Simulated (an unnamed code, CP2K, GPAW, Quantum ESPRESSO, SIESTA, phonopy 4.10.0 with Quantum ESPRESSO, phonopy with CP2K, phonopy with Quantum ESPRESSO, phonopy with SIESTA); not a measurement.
## GaN (P6_3mc): zone-centre modes from displaced atoms

Wanted: relaxed cell and Γ modes of GaN (P6_3mc), from more than one program.

Program: Quantum ESPRESSO 7.5. Level of theory: DFT PBE, scalar-relativistic, plane waves, JTH PAW pseudopotentials (first level). Results are calculated unless marked as measured.

The database entry behind the starting cell differs from later determinations by our own check (about 0.3 % short, ideal inner coordinate), so it need not match the best structure at ambient conditions.

### 1. Set-up

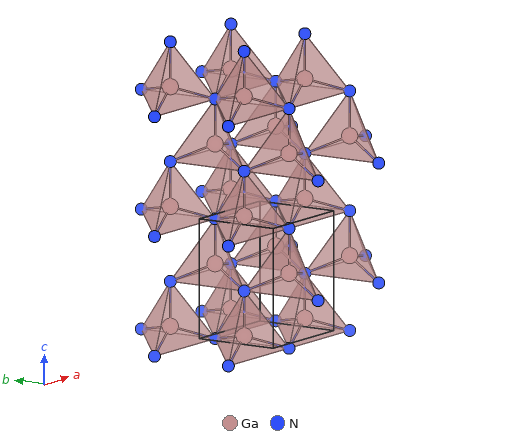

The cell as given, from a free direction (gallium pink, nitrogen blue). 2×2×2 cells are drawn. Some periodic images of atoms are drawn too.

### 2. A probe with smearing

A cheap run with smearing and empty bands tells whether the crystal has a gap, which sets the smearing width and the k meshes later on.

This step: DFT PBE, scalar-relativistic, plane waves, PAW; PAW set soft_1 (unnamed code).

Input file input.yaml:

```yaml
crystal:
  lattice:
    - [3.18, 0.0, 0.0]
    - [-1.59, 2.75396078, 0.0]
    - [0.0, 0.0, 5.166]
  atoms:
    - { symbol: Ga, position: [0.33333333, 0.66666667, 0.0] }
    - { symbol: Ga, position: [0.66666667, 0.33333333, 0.5] }
    - { symbol: "N", position: [0.33333333, 0.66666667, 0.375] }
    - { symbol: "N", position: [0.66666667, 0.33333333, 0.875] }
kpoints:
  mp_grid: { grid: [6, 6, 4] }
hamiltonian:
  xc: pbe
  pseudopotentials: { kind: paw, paw: { folder: soft_1 } }
scf:
  occupations: { method: gaussian, width: 0.1 }
output:
  forces: true
  stress: true
  eigenvalues: true
```

On the command line:

```bash
$ dft run input.yaml --threads 4 --pin off --max-ram 9216MiB --backend cpu --events-out ev --progress --plain --runs-dir out
```

Numbers of over 12 decimals in the logs are rounded to 6 here.

Log:

```text
Engine: dft, aarch64-unknown-linux-gnu
Pseudopotentials: kind: paw
Pseudopotential: Ga, paw, valence charge 13, recommended cutoff 420 eV (normal), soft_1/Ga.paw
Pseudopotential: N, paw, valence charge 5, recommended cutoff 420 eV (normal), soft_1/N.paw
Functional definition: PBE
  parameter kappa = 0.804
  parameter beta = 0.066725
  exchange = pbe_x(kappa = kappa, mu = beta*pi^2/3)
  correlation = pbe_c(beta = beta)
Crystal: 4 atoms, lattice volume = 45.242 Å³
Basis set: ecut = 420 eV, 881 PW (Γ), exchange–correlation on 48×48×72 points (8 copies of the dense FFT grid, shifted against one another)
Bands: 22, of which v1, the nominal top of the filled ones, is band 18 counted from 1 (17 counted from 0)
Symmetry: 12 space group operations
Space group: P63mc (ITA 186), of the structure as read, at distance tolerance 3.6e-5 Å
k-points: 21 of 144 (time reversal used)
[...]
E_smearing   = -0.000000  (= −TS)
  E_closure    = -0.000000  (closes the sum)
  Σ components = -8335.801486   (vs F -8335.801486, Δ=0.00e0)
--- Forces (eV/Å), atoms counted from 1 ---
  atom   1  Ga     0.00000000     0.00000000    -0.13656131
  atom   2  Ga     0.00000000    -0.00000000    -0.13656131
  atom   3  N      0.00000000    -0.00000000     0.13656205
  atom   4  N      0.00000000     0.00000000     0.13656205
  max |Σ_I F_I| component: 1.48e-6 eV/Å
--- Stress (GPa, compression-positive) ---
        6.608006       0.000000      -0.000000
        0.000000       6.608006       0.000000
        0.000000       0.000000       8.696036
  P = ⅓ Tr σ = 7.3040 GPa (73.040 kbar)
--- Band table (eV; the first three rows and the last of 21) ---
  k-point 0: bands = [... 14 lower, 8.7803, 9.7819, 9.8421, 9.8421, 11.8076, 14.1433, 19.0988, 19.7771]
  k-point 1: bands = [... 14 lower, 8.9288, 8.9288, 9.6798, 9.6798, 12.9954, 14.2492, 18.7081, 19.4807]
  k-point 2: bands = [... 14 lower, 9.2976, 9.2976, 9.2976, 9.2976, 14.1332, 14.1332, 18.3879, 18.3879]
  k-point 20: bands = [... 14 lower, 5.6179, 5.6179, 8.3356, 8.3356, 16.3360, 16.3360, 17.1724, 17.1724]
[key lines of the parts left out:]
SCF converged after 9 iterations
Free energy (F): -8335.801486 eV
Fermi energy:    10.826650 eV
```

Elapsed: 0.74 s, on 4 threads of Arm Neoverse V2, shared host; peak memory 0.31 GiB.

Numbers from this step:

- pressure: 7.304 GPa
- gap on the k-mesh: 1.965 eV
- volume per atom: 11.31 Å³

A gap of 2.0 eV opens on this mesh, so the crystal is taken as an insulator; the start stands at 7.3 GPa.

### 3. Relaxing the cell, Quantum ESPRESSO PBE

A level has its own equilibrium cell, which is sought here; levels that aren't relaxed below take the first one's cell. Plane waves with JTH PAW potentials: the basis doesn't move with the atoms and converges with the cutoff.

This step: DFT PBE, scalar-relativistic, plane waves, JTH PAW pseudopotentials (Quantum ESPRESSO 7.5).

Input file relax.py:

```python
import os
import numpy as np
from ase.io import read, write
from ase.calculators.espresso import Espresso, EspressoProfile
from ase.constraints import FixSymmetry
from ase.optimize import BFGS
from ase.filters import FrechetCellFilter

def calculator(label):
    return Espresso(profile=EspressoProfile(command='mpirun -n 4 pw.x -nk 4', pseudo_dir=os.path.abspath('pseudo')), directory=label,
                    pseudopotentials={'Ga': 'Ga.upf', 'N': 'N.upf'}, kpts=(9, 9, 6),
                    input_data=dict(ecutwfc=68.0, ecutrho=340.0, occupations='smearing', smearing='gaussian', degauss=0.002, conv_thr=1e-10,
                                    mixing_beta=0.7, electron_maxstep=200, tprnfor=True, tstress=True))

atoms = read('POSCAR')
atoms.set_constraint(FixSymmetry(atoms, symprec=1e-3))
atoms.calc = calculator('relax')
opt = BFGS(FrechetCellFilter(atoms), trajectory='relax.traj')
if not opt.run(fmax=0.002, steps=80):
    raise RuntimeError('relaxation not converged')
print('cell', atoms.cell.cellpar().round(4), 'volume per atom', round(atoms.get_volume() / len(atoms), 4))
```

Input file POSCAR:

```
Ga N 
 1.0000000000000000
     3.1800000000000002    0.0000000000000000    0.0000000000000000
    -1.5900000000000001    2.7539607799999999    0.0000000000000000
     0.0000000000000000    0.0000000000000000    5.1660000000000004
 Ga  N  
   2   2
Direct
  0.3333333299999999  0.6666666699999999  0.0000000000000000
  0.6666666700000000  0.3333333300000000  0.5000000000000000
  0.3333333299999999  0.6666666699999999  0.3750000000000000
  0.6666666700000000  0.3333333300000000  0.8750000000000001
```

On the command line:

```bash
$ python relax.py
```

Log:

```text
[banners, grids, parts of the stress and lines that vanish by symmetry left out]
[clock times left out]
Step          Energy          fmax
BFGS:    0    -8332.497038        0.613750
BFGS:    1    -8332.508797        0.503191
BFGS:    2    -8332.537638        0.096023
BFGS:    3    -8332.538813        0.079258
[...]
BFGS:    9    -8332.539600        0.003864
BFGS:   10    -8332.539606        0.001123
cell [  3.2181   3.2181   5.2428  90.      90.     120.    ] volume per atom 11.7557
```

Relaxation path:

```csv
step,energy less that of the first step (eV),largest force (eV/Å),volume (Å³)
1,0.0000,0.1364,45.24
2,-0.0118,0.0799,45.49
3,-0.0406,0.0948,46.77
4,-0.0418,0.0781,46.94
5,-0.0425,0.0332,47.05
6,-0.0426,0.0066,47.05
7,-0.0426,0.0006,47.03
8,-0.0426,0.0003,47.03
9,-0.0426,0.0000,47.02
10,-0.0426,0.0002,47.02
11,-0.0426,0.0001,47.02
```

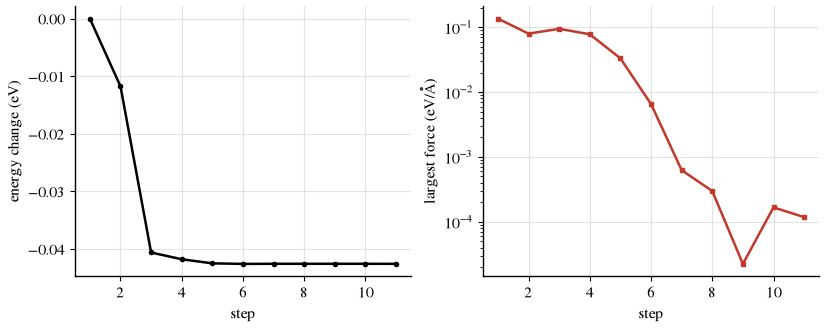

Energy and largest force along the relaxation.

```csv
"conventional cell, symmetrised",before,after,change
a (Å),3.180,3.218,+1.2 %
b (Å),3.180,3.218,+1.2 %
c (Å),5.166,5.243,+1.5 %
volume (Å³/atom),11.31,11.76,+3.9 %
```

Final coordinates:

```
CELL_PARAMETERS angstrom
3.21815 0.00000 0.00000
-1.60907 2.78700 0.00000
0.00000 0.00000 5.24282
ATOMIC_POSITIONS crystal
Ga 0.33333 0.66667 0.99914
Ga 0.66667 0.33333 0.49914
N 0.33333 0.66667 0.37586
N 0.66667 0.33333 0.87586
```

Worked out from the results:

- volume per atom: 11.76 Å³

The cutoff is raised for this step, since the stress converges more slowly than the forces and a low one would shrink the cell.

### 4. Forces on displaced atoms, Quantum ESPRESSO PBE (own cell)

At the zone centre all cells move alike, so single atoms of the unit cell are moved, by 0.01 Å along the few directions that symmetry leaves unlike.

Input file forces.py:

```python
import os
import numpy as np
from ase.io import read, write
from ase.calculators.espresso import Espresso, EspressoProfile
from glob import glob

def calculator(label):
    return Espresso(profile=EspressoProfile(command='mpirun -n 4 pw.x -nk 4', pseudo_dir=os.path.abspath('pseudo')), directory=label,
                    pseudopotentials={'Ga': 'Ga.upf', 'N': 'N.upf'}, kpts=(9, 9, 6),
                    input_data=dict(ecutwfc=50.0, ecutrho=250.0, occupations='smearing', smearing='gaussian', degauss=0.002, conv_thr=1e-10,
                                    mixing_beta=0.7, electron_maxstep=200, tprnfor=True, tstress=False))

forces = []
for name in sorted(glob('POSCAR-*')):
    atoms = read(name, format='vasp')
    atoms.calc = calculator(name.replace('POSCAR', 'disp'))
    forces.append(atoms.get_forces())
    print(name, 'energy', round(atoms.get_potential_energy(), 6), 'eV  largest force', round(float(abs(forces[-1]).max()), 5), 'eV/A', flush=True)
np.save('forces.npy', np.array(forces))
```

Input file POSCAR:

```
Ga N 
 1.0000000000000000
     3.2181482032659745    0.0000000000000000    0.0000000000000000
    -1.6090741016329873    2.7869980971715820    0.0000000000000000
     0.0000000000000000    0.0000000000000000    5.2428246999999990
 Ga  N  
   2   2
Direct
  0.3333333333333333  0.6666666666666666 -0.0008590000000000
  0.6666666666666665  0.3333333333333333  0.4991409999999999
  0.3333333333333333  0.6666666666666666  0.3758590000000001
  0.6666666666666665  0.3333333333333333  0.8758590000000001
```

Input file displace.py:

```python
import phonopy
from phonopy.interface.calculator import read_crystal_structure, write_supercells_with_displacements

cell, info = read_crystal_structure('POSCAR', interface_mode='vasp')
ph = phonopy.Phonopy(cell, supercell_matrix=[1, 1, 1], primitive_matrix='P')
ph.generate_displacements(distance=0.01)
write_supercells_with_displacements('vasp', ph.supercell, ph.supercells_with_displacements)
ph.save('phonopy_disp.yaml')
print(len(ph.supercells_with_displacements), 'displaced supercells of', len(ph.supercell), 'atoms')
```

On the command line:

```bash
$ python displace.py
$ python forces.py
```

Log:

```text
POSCAR-001 energy -8332.512496 eV  largest force 0.16106 eV/A
POSCAR-002 energy -8332.512638 eV  largest force 0.15349 eV/A
POSCAR-003 energy -8332.512609 eV  largest force 0.13588 eV/A
POSCAR-004 energy -8332.512662 eV  largest force 0.14422 eV/A
```

The largest force components lie between 0.14 and 0.16 eV/Å. The forces are taken at 50 Ry, well under the cutoff of the relaxation, so they carry a larger basis error.

### 5. Force constants by phonopy, Quantum ESPRESSO PBE (own cell)

Forces over shifts give the constants, symmetry fills in the rest, and the drift of the forces is removed so that the acoustic modes vanish at Γ.

Input file phonons.py:

```python
import numpy as np
import phonopy

ph = phonopy.load('phonopy_disp.yaml', produce_fc=False, is_nac=False)
f = np.load('forces.npy')
ph.forces = f - f.mean(axis=1, keepdims=True)
ph.produce_force_constants()
ph.symmetrize_force_constants()
ph.run_qpoints([[0, 0, 0]])
print('THz', np.round(ph.qpoints.frequencies[0], 3))
ph.set_irreps([0, 0, 0], degeneracy_tolerance=0.05)
ph.show_irreps()
```

On the command line:

```bash
$ python phonons.py
```

Log:

```text
THz [-0.    -0.     0.     4.042  4.042  9.56  14.984 15.67  15.67  15.908
 15.908 19.663]

-------------------------------
  Irreducible representations
-------------------------------
q-point: [0. 0. 0.]
Point group: 6mm
Point group at q-point: 6mm

Original rotation matrices:

     1         2         3         4         5         6
 --------  --------  --------  --------  --------  --------
  1  0  0   1 -1  0   0 -1  0  -1  0  0  -1  1  0   0  1  0
  0  1  0   1  0  0   1 -1  0   0 -1  0  -1  0  0  -1  1  0
  0  0  1   0  0  1   0  0  1   0  0  1   0  0  1   0  0  1

     7         8         9        10        11        12
 --------  --------  --------  --------  --------  --------
  0  1  0   1  0  0   1 -1  0   0 -1  0  -1  0  0  -1  1  0
  1  0  0   1 -1  0   0 -1  0  -1  0  0  -1  1  0   0  1  0
  0  0  1   0  0  1   0  0  1   0  0  1   0  0  1   0  0  1

Transformation matrix:

 1.000 -0.000  0.000
 0.000  1.000  0.000
 0.000  0.000  1.000

Rotation matrices after transformation matrix:

     E        C6        C3        C2        C3        C6
 --------  --------  --------  --------  --------  --------
  1  0  0   1 -1  0   0 -1  0  -1  0  0  -1  1  0   0  1  0
  0  1  0   1  0  0   1 -1  0   0 -1  0  -1  0  0  -1  1  0
  0  0  1   0  0  1   0  0  1   0  0  1   0  0  1   0  0  1

    sgd       sgv       sgd       sgv       sgd       sgv
 --------  --------  --------  --------  --------  --------
  0  1  0   1  0  0   1 -1  0   0 -1  0  -1  0  0  -1  1  0
  1  0  0   1 -1  0   0 -1  0  -1  0  0  -1  1  0   0  1  0
  0  0  1   0  0  1   0  0  1   0  0  1   0  0  1   0  0  1

Character table:

  1 (  -0.000): Not found. Try adjusting tolerance value in IRREPS.
    ( 3,   0.0) ( 2,   0.0) ( 0,   0.0) ( 1, 180.0) ( 0,   0.0) ( 2,   0.0)
    ( 1,   0.0) ( 1,   0.0) ( 1,   0.0) ( 1,   0.0) ( 1,   0.0) ( 1,   0.0)

  4 (   4.042): E2
    ( 2,   0.0) ( 1, 180.0) ( 1, 180.0) ( 2,   0.0) ( 1, 180.0) ( 1, 180.0)
    ( 0,   0.0) ( 0,   0.0) ( 0,   0.0) ( 0,   0.0) ( 0,   0.0) ( 0,   0.0)

  6 (   9.560): B1
    ( 1,   0.0) ( 1, 180.0) ( 1,   0.0) ( 1, 180.0) ( 1,   0.0) ( 1, 180.0)
    ( 1, 180.0) ( 1,   0.0) ( 1, 180.0) ( 1,   0.0) ( 1, 180.0) ( 1,   0.0)

  7 (  14.984): A1
    ( 1,   0.0) ( 1,   0.0) ( 1,   0.0) ( 1,   0.0) ( 1,   0.0) ( 1,   0.0)
    ( 1,   0.0) ( 1,   0.0) ( 1,   0.0) ( 1,   0.0) ( 1,   0.0) ( 1,   0.0)

  8 (  15.670): E1
    ( 2,   0.0) ( 1,   0.0) ( 1, 180.0) ( 2, 180.0) ( 1, 180.0) ( 1,   0.0)
    ( 0,   0.0) ( 0,   0.0) ( 0,   0.0) ( 0,   0.0) ( 0,   0.0) ( 0,   0.0)

 10 (  15.908): E2
    ( 2,   0.0) ( 1, 180.0) ( 1, 180.0) ( 2,   0.0) ( 1, 180.0) ( 1, 180.0)
    ( 0,   0.0) ( 0,   0.0) ( 0,   0.0) ( 0,   0.0) ( 0,   0.0) ( 0,   0.0)

 12 (  19.663): B1
    ( 1,   0.0) ( 1, 180.0) ( 1,   0.0) ( 1, 180.0) ( 1,   0.0) ( 1, 180.0)
    ( 1, 180.0) ( 1,   0.0) ( 1, 180.0) ( 1,   0.0) ( 1, 180.0) ( 1,   0.0)
```

Numbers from this step:

- highest optical zone-centre mode (no LO-TO term): 655.9 cm⁻¹
- lowest optical zone-centre mode: 134.8 cm⁻¹

No LO-TO term; unit eigenvectors of the mass-weighted matrix. The modes at Γ (shares of kinetic energy by element, %):

```csv
mode,frequency (cm⁻¹),Ga %,N %
1,0.0,83,17
2,0.0,83,17
3,0.0,83,17
4,134.8,89,11
5,134.8,89,11
6,318.9,100,0
7,499.8,17,83
8,522.7,17,83
9,522.7,17,83
10,530.6,11,89
11,530.6,11,89
12,655.9,0,100
```

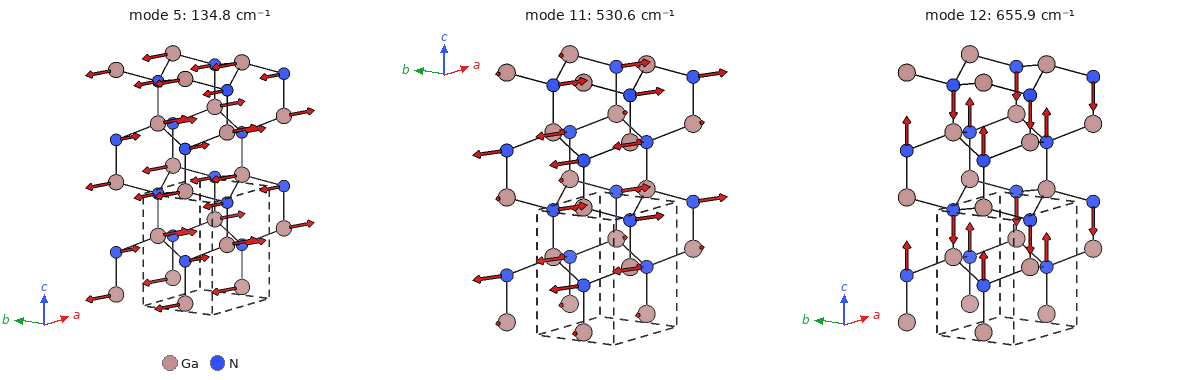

Displacement patterns of modes 5, 11 and 12 at Γ; arrows are exaggerated. 2×2×2 cells are drawn. Some periodic images of atoms are drawn too.

The lowest optical mode at Γ lies at 135 cm⁻¹.

### 6. Atoms to rest in the given cell, GPAW PBE dzp

The cell is kept, and the atoms are brought to rest at this level, so that the force constants belong to its own geometry. Atomic orbitals (dzp) on a grid make a smaller and less complete basis than plane waves.

This step: DFT PBE, scalar-relativistic, numerical atomic orbitals (dzp), GPAW PAW setups (GPAW 26.7.0).

Input file relax.py:

```python
import os
import numpy as np
from ase.io import read, write
from gpaw import GPAW, FermiDirac
from ase.constraints import FixSymmetry
from ase.optimize import BFGS

def calculator(label):
    return GPAW(mode='lcao', basis='dzp', h=0.14, xc='PBE', kpts={'size': (9, 9, 4), 'gamma': True},
                occupations=FermiDirac(0.01), convergence={'density': 1e-7}, maxiter=200, txt=label + '.txt')

atoms = read('POSCAR')
atoms.set_constraint(FixSymmetry(atoms, symprec=1e-3))
atoms.calc = calculator('relax')
opt = BFGS(atoms, trajectory='relax.traj')
if not opt.run(fmax=0.002, steps=80):
    raise RuntimeError('relaxation not converged')
print('cell', atoms.cell.cellpar().round(4), 'volume per atom', round(atoms.get_volume() / len(atoms), 4))
```

POSCAR is that of step 4.

On the command line:

```bash
$ mpirun -n 4 gpaw python relax.py
```

Log:

```text
[clock times left out]
Step          Energy          fmax
BFGS:    0      -23.119280        0.034835
```

The run was cut off at its time limit.

The time allotted to this level ran out, so this level gives no phonons.

### 7. Atoms to rest in the given cell, CP2K PBE DZVP-MOLOPT-SR-GTH

The cell is kept, and the atoms are brought to rest at this level, so that the force constants belong to its own geometry. Gaussian orbitals (DZVP-MOLOPT-SR-GTH) carry the states and a plane-wave grid the density; both limit the forces.

This step: DFT PBE, Gaussian and plane waves, DZVP-MOLOPT-SR-GTH basis, GTH pseudopotentials (CP2K 2026.2).

Input file relax.py:

```python
import os
import numpy as np
from ase.io import read, write
from ase.units import Rydberg
from ase.calculators.cp2k import CP2K
from ase.constraints import FixSymmetry
from ase.optimize import BFGS

INP = '''&FORCE_EVAL
 &DFT
  &XC
   &XC_FUNCTIONAL PBE
   &END
  &END
  &MGRID
   REL_CUTOFF 60
  &END
  &QS
   EPS_DEFAULT 1E-12
  &END
  &KPOINTS
   SCHEME MONKHORST-PACK 9 9 4
   GAMMA_CENTERED T
  &END
  &SCF
   EPS_SCF 2E-8
   SCF_GUESS ATOMIC
   ADDED_MOS 8
   &DIAGONALIZATION
   &END
   &MIXING
    METHOD BROYDEN_MIXING
    ALPHA 0.2
    NBUFFER 10
   &END
   &SMEAR
    METHOD FERMI_DIRAC
    ELECTRONIC_TEMPERATURE 300
   &END
  &END
 &END
&END'''

def calculator(label):
    return CP2K(command='mpirun -n 4 cp2k.psmp -s', label=label, xc=None, basis_set='DZVP-MOLOPT-SR-GTH', basis_set_file='BASIS_MOLOPT',
                potential_file='GTH_POTENTIALS', pseudo_potential='GTH-PBE', cutoff=1200 * Rydberg, max_scf=200,
                stress_tensor=False, print_level='MEDIUM', inp=INP)

atoms = read('POSCAR')
atoms.set_constraint(FixSymmetry(atoms, symprec=1e-3))
atoms.calc = calculator('relax')
opt = BFGS(atoms, trajectory='relax.traj')
if not opt.run(fmax=0.002, steps=80):
    raise RuntimeError('relaxation not converged')
print('cell', atoms.cell.cellpar().round(4), 'volume per atom', round(atoms.get_volume() / len(atoms), 4))
```

POSCAR is that of step 6.

On the command line:

```bash
$ python relax.py
```

Log:

```text
[clock times left out]
Step          Energy          fmax
BFGS:    0    -4602.574033        0.007812
BFGS:    1    -4602.574035        0.005756
BFGS:    2    -4602.574037        0.001723
cell [  3.2181   3.2181   5.2428  90.      90.     120.    ] volume per atom 11.7557
```

Hardware: 4 MPI ranks.

Hardly anything moved in the relaxation; the energy changed by under 0.2 meV an atom.

The free energy falls by 0.0 meV an atom, and the optimiser's largest gradient ends at 0.002 eV/Å.

### 8. Displaced cells, CP2K PBE DZVP-MOLOPT-SR-GTH

Input file forces.py:

```python
import os
import numpy as np
from ase.io import read, write
from ase.units import Rydberg
from ase.calculators.cp2k import CP2K
from glob import glob

INP = '''&FORCE_EVAL
 &DFT
  &XC
   &XC_FUNCTIONAL PBE
   &END
  &END
  &MGRID
   REL_CUTOFF 60
  &END
  &QS
   EPS_DEFAULT 1E-12
  &END
  &KPOINTS
   SCHEME MONKHORST-PACK 9 9 4
   GAMMA_CENTERED T
  &END
  &SCF
   EPS_SCF 2E-8
   SCF_GUESS ATOMIC
   ADDED_MOS 8
   &DIAGONALIZATION
   &END
   &MIXING
    METHOD BROYDEN_MIXING
    ALPHA 0.2
    NBUFFER 10
   &END
   &SMEAR
    METHOD FERMI_DIRAC
    ELECTRONIC_TEMPERATURE 300
   &END
  &END
 &END
&END'''

def calculator(label):
    return CP2K(command='mpirun -n 4 cp2k.psmp -s', label=label, xc=None, basis_set='DZVP-MOLOPT-SR-GTH', basis_set_file='BASIS_MOLOPT',
                potential_file='GTH_POTENTIALS', pseudo_potential='GTH-PBE', cutoff=1200 * Rydberg, max_scf=200,
                stress_tensor=False, print_level='MEDIUM', inp=INP)

forces = []
for name in sorted(glob('POSCAR-*')):
    atoms = read(name, format='vasp')
    atoms.calc = calculator(name.replace('POSCAR', 'disp'))
    forces.append(atoms.get_forces())
    print(name, 'energy', round(atoms.get_potential_energy(), 6), 'eV  largest force', round(float(abs(forces[-1]).max()), 5), 'eV/A', flush=True)
    atoms.calc.close()
np.save('forces.npy', np.array(forces))
```

Input file POSCAR:

```
Ga N 
 1.0000000000000000
     3.2181482032659745    0.0000000000000000    0.0000000000000000
    -1.6090741016329873    2.7869980971715820    0.0000000000000000
     0.0000000000000000    0.0000000000000000    5.2428246999999990
 Ga  N  
   2   2
Direct
  0.3333333333333333  0.6666666666666666 -0.0008194000000000
  0.6666666666666665  0.3333333333333333  0.4991806000000000
  0.3333333333333333  0.6666666666666666  0.3757853000000000
  0.6666666666666665  0.3333333333333333  0.8757853000000000
```

displace.py is that of step 4.

On the command line:

```bash
$ python displace.py
$ python forces.py
```

Log:

```text
POSCAR-001 energy -4602.57317 eV  largest force 0.16356 eV/A
POSCAR-002 energy -4602.573198 eV  largest force 0.15866 eV/A
POSCAR-003 energy -4602.573232 eV  largest force 0.14487 eV/A
POSCAR-004 energy -4602.573238 eV  largest force 0.1477 eV/A
```

Numbers from this step:

| Property | Result |
| --- | --- |
| net force left over, by displaced cell | 0.00151, 0.00696, 0.00572, 0.00414 eV/Å |

The largest force components lie between 0.14 and 0.16 eV/Å.

(Part 1 of 3 ends here.)

[Host names and launcher messages were left out of these logs when they were recorded.]

[Logs are printed without paths, hosts, clocks, repeated set-up lines and the standing remarks that a program may print on its own settings, such as how far it seeks lower states.]

[Hosts, paths, dates, database ids (printed as entryN), source tags and the programs' standing remarks are cut or masked in the printed files.]
